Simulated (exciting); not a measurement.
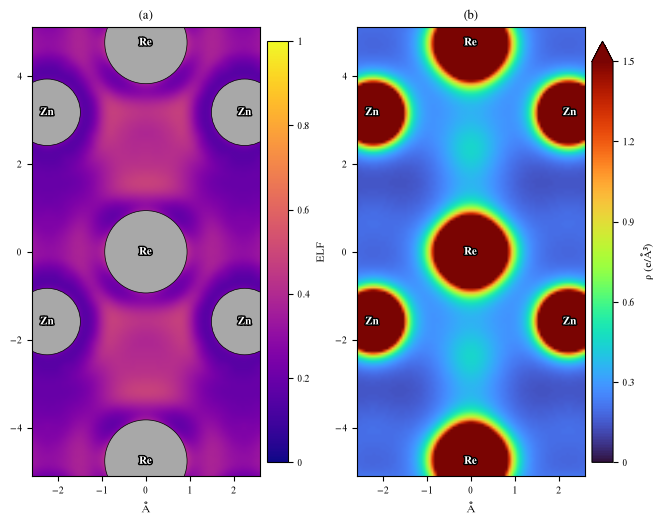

The picture shows: ZnRe. (a) ELF; (b) electron density on the (110) plane of the conventional cell. Grey discs cover the atomic cores in the ELF map.

Space group P-6m2; a structure from a database of computed crystals, not necessarily the ambient phase.

Computed with exciting sodium, Kohn-Sham DFT of a periodic cell, LDA, all-electron LAPW+lo, shipped species files.

The calculation treats all electrons.

The calculation's input:

```
<input>
  <title>ZnRe</title>
  <structure speciespath="./" tshift="false">
    <crystal scale="1">
      <basevect>5.193380000266 0.000000000000 0.000000000000</basevect>
      <basevect>-2.596690000038 4.497599011754 0.000000000000</basevect>
      <basevect>0.000000000000 0.000000000000 8.492553925992</basevect>
    </crystal>
    <species speciesfile="Re.xml" rmt="2.3">
      <atom coord="0.333333333300 0.666666666700 0.500000000000"/>
    </species>
    <species speciesfile="Zn.xml" rmt="2">
      <atom coord="0.000000000000 0.000000000000 0.000000000000"/>
    </species>
  </structure>
  <groundstate do="fromscratch" ngridk="11 11 6" rgkmax="9" gmaxvr="14" lmaxapw="10" lmaxmat="10" lmaxvr="8" xctype="LDA_PW" stype="Gaussian" swidth="0.00367493" nempty="14" ValenceRelativity="iora*" epsengy="1e-05" epspot="1e-05" maxscl="60" tforce="true" outputlevel="low"/>
  <properties>
    <chargedensityplot>
      <plot3d>
        <box grid="14 14 23">
          <origin coord="0 0 0"/>
          <point coord="1 0 0"/>
          <point coord="0 1 0"/>
          <point coord="0 0 1"/>
        </box>
      </plot3d>
    </chargedensityplot>
    <elfplot>
      <plot3d>
        <box grid="14 14 23">
          <origin coord="0 0 0"/>
          <point coord="1 0 0"/>
          <point coord="0 1 0"/>
          <point coord="0 0 1"/>
        </box>
      </plot3d>
    </elfplot>
    <exccplot>
      <plot3d>
        <box grid="14 14 23">
          <origin coord="0 0 0"/>
          <point coord="1 0 0"/>
          <point coord="0 1 0"/>
          <point coord="0 0 1"/>
        </box>
      </plot3d>
    </exccplot>
  </properties>
</input>
```

Run with:

```sh
OMP_NUM_THREADS=1 exciting_smp
```

Below, planes, directions and counts refer to the conventional cell (a = 2.75 Å, b = 2.75 Å, c = 4.49 Å, α = 90.00°, β = 90.00°, γ = 120.00°).

Read the bonding off the picture.

Answer.
- Atoms in the plane: Re and Zn.
- Zn–Re (2.75 Å): ρ is about 0.31 e/Å³ halfway; the ELF is about 0.30 at the midpoint; no shared electron pair shows on this line.
- Between the atoms the lowest density in this plane is 0.14 e/Å³.

The LDA single point behind this (2 atoms in its input) needed 5.1 min (wall time) on one thread of Arm Neoverse V2. The host was shared with other jobs, which can slow a run.
